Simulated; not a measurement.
# Electron–phonon coupling along the phonon dispersion of Li

Lithium (Li), cubic, space group Im3̄m (No. 229); a = 3.434 Å. Computed with PBE: phonons by linear response on 6 × 6 × 6 wavevectors and couplings interpolated to a 40 × 40 × 40 mesh, at the computed lattice constants. The area of each dot shows the half width of that phonon.

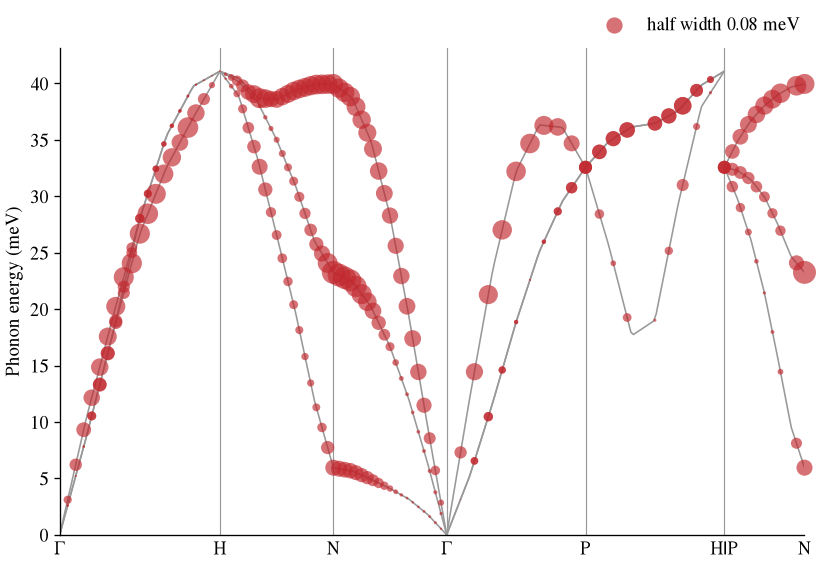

Phonons decay into electron–hole pairs, which gives them a width. The largest half width on these lines is 0.16 meV, for a phonon of 23.3 meV at N. Dots stand at the 87 wavevectors for which widths are at hand; bare stretches of the lines say nothing on damping. Summed over the whole zone the coupling constant is λ = 0.46.

Measured cost: 1.8 min on 1 × NVIDIA GB200 (shared by up to 2 runs) with 16 threads of Arm Neoverse V2, shared host (DFPT phonons and electron-phonon coupling, PBE, Li, 1 atom, k-mesh 24×24×24, cutoff 420 eV, q-mesh 6×6×6, dense mesh 40×40×40).
